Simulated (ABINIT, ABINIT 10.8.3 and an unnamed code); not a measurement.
# Excitons of CdF2 (Fm-3m): kernels and approximations

Aim: the absorption spectrum of CdF2 (Fm-3m) with electron-hole interaction, and what each part of the kernel does.

Method: PBE and many-body steps on it, plane waves, in ABINIT 10.8.3 and the unnamed code.

**1. The starting structure**

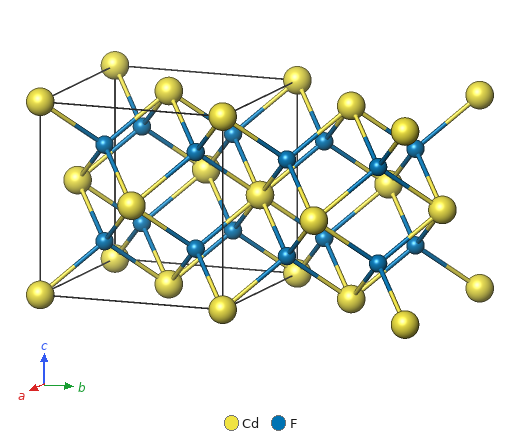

Start, viewed slightly off an axis; cadmium yellow, fluorine blue. 1×2×1 cells are drawn. This picture shows the conventional cell, with its axes. Some periodic images of atoms are drawn too.

The cell and positions come from the Crystallography Open Database and are kept as given unless a step says otherwise.

**2. Empty states on the mesh, 4×4×4 mesh, 56 bands**

This step: ABINIT 10.8.3; DFT, PBE, plane waves, norm-conserving pseudopotentials.

The sums over transitions need many empty states on a uniform mesh; this step solves for them.

Contents of run.abi:

```
acell 3*1.0 Angstrom
rprim 
  0.000000000000 2.694000000000 2.694000000000
  2.694000000000 -0.000000000000 2.694000000000
  2.694000000000 2.694000000000 -0.000000000000
ntypat 2
znucl 48 9
natom 3
typat 1 2 2
xred 
  0.000000000000 0.000000000000 0.000000000000
  0.250000000000 0.250000000000 0.250000000000
  0.750000000000 0.750000000000 0.750000000000
pp_dirpath "pseudos"
pseudos "Cd.upf, F.upf"
ecut 47
ngkpt 4 4 4
nshiftk 1
shiftk 0 0 0
kptopt 1
chksymbreak 0
iscf -2
irdden 1
istwfk *1
nband 56
nbdbuf 4
tolwfr 1e-09
nstep 60
prtvol 0
indata_prefix "in"
outdata_prefix "out"
tmpdata_prefix "tmp"
```

Run with:

```console
$ OMP_NUM_THREADS=1 mpirun -n 4 abinit run.abi > log
```

Numbers of over 12 decimals in the logs are rounded to 6 here.

What it wrote:

```text
.Version 10.8.3 of ABINIT. v10.8.2 released Aug 2026.

 Symmetries : space group Fm -3 m (#225); Bravais cF (face-center cubic)
[... echo of the input left out ...]
== DATASET  1 ==================================================================
-   mpi_nproc: 4, omp_nthreads: 1 (-1 if OMP is not activated)

--- !DatasetInfo
iteration_state: {dtset: 1, }
dimensions: {natom: 3, nkpt: 8, mband: 56, nsppol: 1, nspinor: 1, nspden: 1, mpw: 4092, }
cutoff_energies: {ecut:  47.0, pawecutdg:  -1.0, }
[...]
1.72280    1.72280    1.72280    1.85308    1.85308    1.98185    1.98185    1.98185
   2.00752    2.01086    2.01086    2.01086    2.02749    2.02749    2.02749    2.11808
 prteigrs : prtvol=0 or 1, do not print more k-points.

== END DATASET(S) ==============================================================
================================================================================

 -outvars: echo values of variables after computation  --------
            nband          56
             nkpt           8
          spgroup         225
 [... the other variables as echoed above ...]

 Calculation completed.
```

It took 13 s on 4 MPI ranks of Arm Neoverse V1, shared host; peak memory 0.32 GiB.

Numbers from this step:

* gap: 3.124 eV
* k of the valence top: -0.25, 0.5, 0.25
* k of the conduction bottom: 0, 0, 0
* least direct gap: 3.620 eV
* k points computed: 8
* lowest point of the top converged band, above the valence top: 50.3958 eV

On this mesh the gap is 3.124 eV.

The density comes from a self-consistent run that is not shown.

**3. Screening, 4×4×4 mesh, 52 bands, screening to 119.7 eV**

The RPA dielectric matrix is built and inverted for each q.

This step: RPA screening on PBE, plane waves, norm-conserving pseudopotentials.

Edit run.abi of step 2 so:

```diff
@@ -21,10 +21,11 @@
 chksymbreak 0
-iscf -2
-irdden 1
 istwfk *1
-nband 56
-nbdbuf 4
-tolwfr 1e-09
-nstep 60
-prtvol 0
+occopt 1
+irdwfk 1
+optdriver 3
+nband 52
+ecuteps 4.4
+inclvkb 2
+awtr 1
+symchi 1
 indata_prefix "in"
```

What it wrote:

```text
.Version 10.8.3 of ABINIT. v10.8.2 released Aug 2026.

 Symmetries : space group Fm -3 m (#225); Bravais cF (face-center cubic)
[... echo of the input left out ...]
== DATASET  1 ==================================================================
-   mpi_nproc: 4, omp_nthreads: 1 (-1 if OMP is not activated)

--- !DatasetInfo
iteration_state: {dtset: 1, }
dimensions: {natom: 3, nkpt: 8, mband: 52, nsppol: 1, nspinor: 1, nspden: 1, mpw: 4092, }
cutoff_energies: {ecut:  47.0, pawecutdg:  -1.0, }
[...]
--------------------------------------------------------------------------------
[... chi0 elements left out ...]
 For q-point:  0.000010 0.000020 0.000030
  dielectric constant =   2.7510
  dielectric constant without local fields =   2.8576

  Average fulfillment of the sum rule on Im[epsilon] for q-point    1 :     32.03  [%]
[... wings left out ...]
  q-point number  2        q = ( 0.250000, 0.000000, 0.000000) [r.l.u.]
--------------------------------------------------------------------------------
[... chi0 elements left out ...]
  Average fulfillment of the sum rule on Im[epsilon] for q-point    2 :     49.24  [%]

 [... 6 further q-points ...]
```

It took 15 s on 4 MPI ranks; peak memory 0.79 GiB; 60 s of CPU time.

This step gave:

```
ε∞ with local fields, on this mesh, along the program's q direction : 2.751
the same without local fields                                       : 2.858
plasma frequency                                                    : 34.62 eV
plane waves in the screening matrix                                 : 113
```

Local fields lower ε∞ by 4 %. On a Γ-centred mesh this coarse the value itself is usually too large, while a short band sum pulls it down.

**4. Self-energy, 4×4×4 mesh, 52 bands, screening to 119.7 eV**

The self-energy is evaluated for the states that the input lists, and the levels follow from it, in one-shot runs by the linearised quasiparticle equation.

This step: G0W0 on PBE, plane waves, norm-conserving pseudopotentials.

Edit run.abi of step 3 so:

```diff
@@ -24,8 +24,17 @@
 irdwfk 1
-optdriver 3
+optdriver 4
 nband 52
+gwcalctyp 0
+ecutsigx 47
+symsigma 1
+nkptgw 2
+kptgw 
+  -0.2500000000 0.5000000000 0.2500000000
+  0.0000000000 0.0000000000 0.0000000000
+bdgw 
+  16 19
+  15 21
 ecuteps 4.4
-inclvkb 2
-awtr 1
-symchi 1
+irdscr 1
+ppmodel 1
 indata_prefix "in"
```

What it wrote:

```text
.Version 10.8.3 of ABINIT. v10.8.2 released Aug 2026.

 Symmetries : space group Fm -3 m (#225); Bravais cF (face-center cubic)
[... echo of the input left out ...]
== DATASET  1 ==================================================================
-   mpi_nproc: 4, omp_nthreads: 1 (-1 if OMP is not activated)

--- !DatasetInfo
iteration_state: {dtset: 1, }
dimensions: {natom: 3, nkpt: 8, mband: 52, nsppol: 1, nspinor: 1, nspden: 1, mpw: 4092, }
cutoff_energies: {ecut:  47.0, pawecutdg:  -1.0, }
[...]
Band     E0 <VxcDFT>   SigX SigC(E0)      Z dSigC/dE  Sig(E)    E-E0       E
[...]
20  15.876 -10.202  -4.669  -3.794   0.877  -0.140  -8.677   1.526  17.401
       21  15.876 -10.202  -4.669  -3.794   0.877  -0.140  -8.677   1.526  17.401

== END DATASET(S) ==============================================================
================================================================================

 -outvars: echo values of variables after computation  --------
           etotal      0.0000000000E+00
            nband          52
             nkpt           8
          spgroup         225
 [... the other variables as echoed above ...]

 Calculation completed.
```

Elapsed: 4.9 s, on 4 MPI ranks; peak memory 0.88 GiB.

Numbers from this step:

```
G0W0 gap on the points computed              : 5.431 eV
starting gap on the mesh                     : 3.124 eV
k of the valence top                         : -0.25, 0.5, 0.25
k of the conduction bottom                   : 0, 0, 0
least direct G0W0 gap on the computed points : 6.183 eV
```

The gap on the mesh goes from 3.12 eV to 5.43 eV, a correction of +2.31 eV.

The gap opens by 2.307 eV; the next steps shift the empty bands rigidly by 2.307 eV. The least direct G0W0 gap is 6.183 eV, so this shift leaves the direct transitions −0.26 eV off.

**5. Excitons**

Light makes an electron and a hole together. The Bethe-Salpeter equation adds their screened attraction and their exchange, in a window of bands around the gap.

This step: Bethe-Salpeter equation on PBE with a scissors shift, plane waves, norm-conserving pseudopotentials.

Edit run.abi of step 4 so:

```diff
@@ -24,17 +24,17 @@
 irdwfk 1
-optdriver 4
-nband 52
-gwcalctyp 0
-ecutsigx 47
-symsigma 1
-nkptgw 2
-kptgw 
-  -0.2500000000 0.5000000000 0.2500000000
-  0.0000000000 0.0000000000 0.0000000000
-bdgw 
-  16 19
-  15 21
-ecuteps 4.4
+optdriver 99
+bs_calctype 1
+mbpt_sciss 2.307 eV
+bs_loband 8
+nband 19
+bs_exchange_term 1
+bs_coulomb_term 11
+bs_coupling 0
+bs_algorithm 1
+bs_freq_mesh 0 12 0.1 eV
+zcut 0.15 eV
+ecuteps 4
+ecutwfn 23.5
+inclvkb 2
 irdscr 1
-ppmodel 1
 indata_prefix "in"
```

What it wrote:

```text
.Version 10.8.3 of ABINIT. v10.8.2 released Aug 2026.

 Symmetries : space group Fm -3 m (#225); Bravais cF (face-center cubic)
[... echo of the input left out ...]
== DATASET  1 ==================================================================
-   mpi_nproc: 4, omp_nthreads: 1 (-1 if OMP is not activated)

--- !DatasetInfo
iteration_state: {dtset: 1, }
dimensions: {natom: 3, nkpt: 8, mband: 19, nsppol: 1, nspinor: 1, nspden: 1, mpw: 1459, }
cutoff_energies: {ecut:  23.5, pawecutdg:  -1.0, }
electrons: {nelect:   3.40000000E+01, charge:   0.00000000E+00, occopt:   1.00000000E+00, tsmear:   1.00000000E-02, }

 Exciton: Calculation of dielectric properties by solving the Bethe-Salpeter equation
 in frequency domain and reciprocal space on a transitions basis set.
 Based on a program developed by L. Reining, V. Olevano, F. Sottile,
 S. Albrecht, and G. Onida. Incorporated in ABINIT by M. Giantomassi.

.Using double precision arithmetic ; gwpc =  8

[... cell and pseudopotentials left out ...]
--------------------------------------------------------------------------------

 ==== K-mesh for the wavefunctions ====
 Number of points in the irreducible wedge :     8
[... list of points left out ...]
 Together with 48 symmetry operations and time-reversal symmetry
 yields    64 points in the full Brillouin Zone.

 ==== Q-mesh for the screening function ====
 Number of points in the irreducible wedge :     8
[... list of points left out ...]
 Together with 48 symmetry operations and time-reversal symmetry
 yields    64 points in the full Brillouin Zone.

 vcoul_init : cutoff-mode = AUXILIARY_FUNCTION
 q-points for optical limit:   1
     1)      0.000010    0.000020    0.000030
 setmesh: FFT mesh size selected  =    24x   24x   24
          total number of points  =        13824

 ==== Fundamental parameters for the solution of the Bethe-Salpeter equation: ====
 Algorithm: Direct diagonalization.
 Dimension of the v, W matrices,  npweps  = 113
 Cutoff for the wavefunctions,    npwwfn  = 1459
 Number of k-points in the IBZ,   nkibz   = 8
 Highest empty band included,     nband   = 19
 === Spin UP ===
 Number of resonant transitions          1280
 Lowest occupied state                   8
 Highest occupied state                  17
 Lowest unoccupied state                 18
 Highest unoccupied state                19
 Minimum frequency [eV]           Emin    =   0.00
 Maximum frequency [eV]           Emax    =  12.00
 Frequency step [eV]              dE      =   0.10
 Lorentzian broadening [eV]       eta     =   0.15
 RPA L0 with KS energies and KS wavefunctions
 Scissors operator energy [eV] =          2.31
 Local fields effects (v term) included
 Excitonic effects (W term) included
 Full W_GG' included
 W is read from an external SCR file
 Resonant-only calculation (Hermitian case)

 Calculating epsilon_Macro(q-->0,w), along the following directions:
 q = (  0.935591  0.000000  0.000000) [r.l.u.]
 q = (  0.000000  0.935591  0.000000) [r.l.u.]
 q = (  0.000000  0.000000  0.935591) [r.l.u.]
 q = (  0.000000  0.810245  0.810245) [r.l.u.]
 q = (  0.810245  0.000000  0.810245) [r.l.u.]
 q = (  0.810245  0.810245  0.000000) [r.l.u.]
 Number of electrons calculated from density =   33.9745; Expected =   34.0000
 average of density, n =  0.128746
 r_s =    1.2285
 omega_plasma =   34.6117 [eV]

. Writing resonant excitonic Hamiltonian on file out_BSR; file size=   0.01 [Gb].
 Direct diagonalization of the resonant excitonic Hamiltonian, Matrix size= 1280
. Using LAPACK sequential version.
 Excitonic eigenvalues in eV up to n=   32
   4.77809   4.77894   4.77980   5.26880   5.26952   5.26959   6.24152   6.25071
   6.25595   6.48390   6.48516   6.48769   6.61485   6.61794   6.63685   6.64328
   6.64468   6.64533   6.64696   6.64771   6.67935   6.68002   6.89043   6.89198
   6.89251   6.90402   6.90419   6.90804   6.90836   6.91164   6.91281   6.93430

 First excitonic eigenvalue=    4.78 [eV]
 Last  excitonic eigenvalue=   19.58 [eV]

 GW  direct gap       5.93  0.00 [eV]
 EXC direct gap       4.78  0.00 [eV]
 EXC binding energy   1.15  0.00 [eV]

 Excitonic eigenvalues up to the GW energy gap [eV]
  1 (  4.78  0.00)
  2 (  4.78  0.00)
  3 (  4.78  0.00)
  4 (  5.27  0.00)
  5 (  5.27  0.00)
  6 (  5.27  0.00)

 Macroscopic dielectric function:
 omega [eV] <KS_RPA_nlf>  <GW_RPA_nlf>  <BSE>
   0.0000   1.9973   0.0000   1.7630   0.0000   1.9542   0.0000
   0.1000   1.9976   0.0006   1.7630   0.0002   1.9544   0.0005
   0.2000   1.9982   0.0013   1.7633   0.0005   1.9549   0.0011
   0.3000   1.9993   0.0019   1.7637   0.0007   1.9558   0.0016
   0.4000   2.0008   0.0026   1.7643   0.0010   1.9570   0.0021
   0.5000   2.0027   0.0033   1.7650   0.0012   1.9586   0.0027
   0.6000   2.0051   0.0039   1.7659   0.0015   1.9606   0.0032
   0.7000   2.0079   0.0046   1.7670   0.0017   1.9629   0.0038
   0.8000   2.0113   0.0053   1.7682   0.0020   1.9656   0.0043
   0.9000   2.0151   0.0061   1.7696   0.0022   1.9687   0.0049

 Writing KS-RPA macroscopic dielectric function without local fields to file: out_RPA_NLF_MDF
 Writing GW-RPA macroscopic dielectric function without local fields to file: out_GW_NLF_MDF
 Writing EXC Macroscopic dielectric function to file: out_EXC_MDF

== END DATASET(S) ==============================================================
================================================================================

 -outvars: echo values of variables after computation  --------
           etotal      0.0000000000E+00
            nband          19
             nkpt           8
          spgroup         225
 [... the other variables as echoed above ...]

 Calculation completed.
```

Elapsed: 52 s, on 4 MPI ranks; peak memory 0.4 GiB; 3.4 min of CPU time.

Numbers from this step:

```yaml
direct_gap_of_the_transition_levels: 5.927 eV
transitions_in_the_window: 1280
first_strong_exciton_over_a_fiftieth_of_the_strongest_listed: 5.269 eV
lowest_state: 4.778 eV
binding_of_the_lowest_state_below_the_direct_gap: 1.148 eV
coulomb_term_of_one_mesh_cell: 1.095 eV
```

The binding is 1.0 times the screened Coulomb term of one mesh cell (1.09 eV), so it is not shown settled.

The lowest state lies at 4.778 eV, 1.148 eV under the direct gap.

Lines within 3 meV are set at the lowest of them, and the highest group, which the list may cut short, is left out; lines within 3 meV are set at the lowest of them, and the highest group, which the list may cut short, is left out. Exciton lines, with heights relative to the strongest:

| position (eV) | lines merged | oscillator strength, relative |
| --- | --- | --- |
| 4.778 | 3 | 0.0 |
| 5.269 | 3 | 81 |
| 6.242 | 1 | 0.2 |
| 6.251 | 1 | 0.0 |
| 6.256 | 1 | 0.0 |
| 6.484 | 3 | 100 |
| 6.615 | 1 | 0.0 |
| 6.618 | 1 | 0.0 |

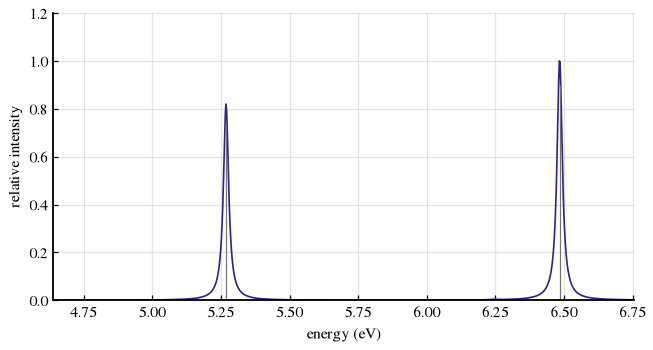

The exciton spectrum, broadened with Lorentzians of width 0.023 eV; bars mark the lines.

The ε₂ has structure finer than the step of the table below, so its rows give means over 0.5 eV, whole bins alone (the curve runs from 0 to 11.9 eV). Peaks (eV: height): BSE 5.30: 3.32, 6.50: 4.30, 7.40: 2.00, 8.30: 1.29, 9.50: 2.10, 10.80: 3.01; no electron-hole interaction 6.40: 1.52, 7.90: 2.66, 8.70: 1.99, 9.50: 1.98, 10.00: 1.30, 10.80: 2.10; Kohn-Sham, no shift 5.60: 2.69, 6.30: 2.01, 7.10: 1.97, 8.40: 2.09, 9.70: 3.61, 10.20: 2.03, 11.00: 2.00.

Mean over the three Cartesian directions of q; broadening 0.15 eV; transition window only. Limits: finite bands, cutoff and mesh; d shell near the gap, gap tends to lie low; no spin-orbit coupling; coarse k mesh; exciton not shown settled in the k mesh. Table of ε₂ by photon energy; means over each step:

```
photon energy (eV)      BSE  no electron-hole interaction  Kohn-Sham, no shift
               0.5  0.00268                       0.00122              0.00326
               1.0  0.00556                        0.0025              0.00691
               1.5  0.00892                       0.00390               0.0114
               2.0   0.0131                       0.00549               0.0176
               2.5   0.0189                       0.00738               0.0278
               3.0   0.0275                       0.00972               0.0497
               3.5   0.0424                        0.0128                0.138
               4.0   0.0741                        0.0172                0.885
               4.5    0.178                        0.0241                0.356
               5.0     1.25                        0.0368                0.374
               5.5     1.52                        0.0700                 1.90
               6.0    0.703                         0.299                 1.17
               6.5     2.75                         0.899                 1.27
               7.0     1.17                         0.247                 1.27
               7.5     1.36                         0.781                 1.11
               8.0    0.732                          1.92                0.875
               8.5    0.883                          1.35                 1.62
               9.0    0.896                         0.862                0.900
               9.5     1.63                          1.43                 2.13
              10.0    0.747                          1.02                 2.11
              10.5     1.56                          1.20                 1.44
              11.0     2.18                          1.27                 1.56
              11.5     1.15                          1.02                0.700
```

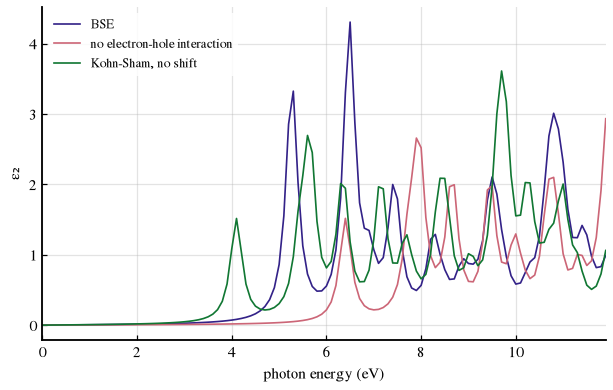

ε₂ against photon energy.

(Part 1 of 3 ends here.)

[Paths, hosts, dates, memory and timing lines, banners, echoed tables and standing remarks are left out of the program output.]

[Logs are printed without paths, hosts, clocks, repeated set-up lines and the standing remarks that a program may print on its own settings, such as how far it seeks lower states.]

[Runs of the session that timed out or met a known fault of the program may be left out.]

[Hosts, paths, dates, database ids (printed as entryN), source tags and the programs' standing remarks are cut or masked in the printed files.]

[G0W0 gaps are taken among the corrected bands and points alone; a level outside them can change the order at an edge.]

[Where the unnamed code stands beside ABINIT at settings called matched, ABINIT's density can come from a denser mesh and the files from another edition; pairs whose starting gaps differed by over 0.03 eV were left out, so agreement reads better than it is.]
